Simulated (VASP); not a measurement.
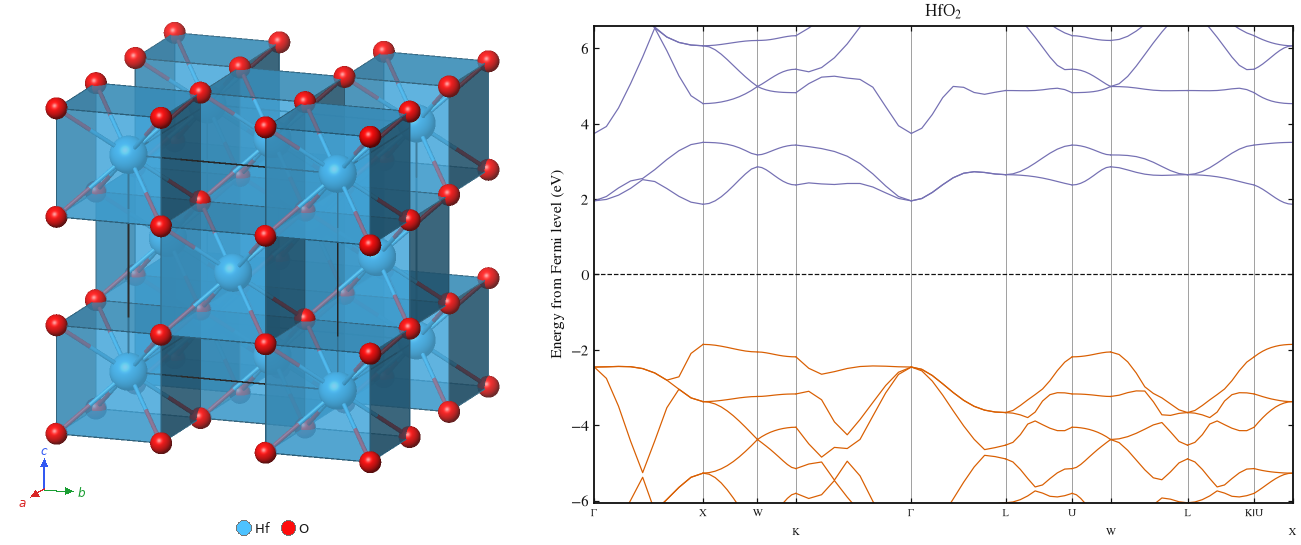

Band structure, beside the structure. Energies are counted from the Fermi level, put mid-gap where there is a gap.

System: fluorite-type HfO2, space group Fm-3m, 3 atoms in the primitive cell.

Space group Fm-3m (No. 225). a = 5.115 Å, b = 5.115 Å, c = 5.115 Å, α = 90.00°, β = 90.00°, γ = 90.00°
```json
{"atom": "Hf", "site": "4a", "symmetry": "m-3m", "x": "0.0000", "y": "0.0000", "z": "0.0000"}
{"atom": "O", "site": "8c", "symmetry": "-43m", "x": "0.2500", "y": "0.2500", "z": "0.7500"}
```

Method: PBE, VASP PAW PBE potentials, release 64 (Hf_sv_GW, O_GW), no spin polarisation, no spin-orbit coupling, 8×8×8 k mesh, 450 eV cutoff, Gaussian smearing of 0.02 eV (VASP).

> Is there a gap? Give its size, its kind and where the band edges lie.

A wide-gap semiconductor or insulator. The gap along this path is 3.72 eV and direct: both edges lie at X. At Γ the lowest conduction band lies only 0.09 eV higher.

> How much do the top valence band and the lowest conduction band disperse along the path?

The top valence band spans 1.8 eV and the lowest conduction band 1.0 eV.

Spin-orbit coupling is left out, which matters for Hf. LDA, GGA and most meta-GGA functionals understate gaps. The usual form of HfO2 is monoclinic (baddeleyite). The cell was derived from a database entry in an earlier step, so it needn't be the measured one.

The PBE band structure behind this (3 atoms in its input) needed 36 s of wall time on one MPI rank of Intel Xeon Platinum 8488C (Sapphire Rapids). Launch command: `mpirun -np 1 vasp_std > vasp.out`. The host was shared, so the time is rough.
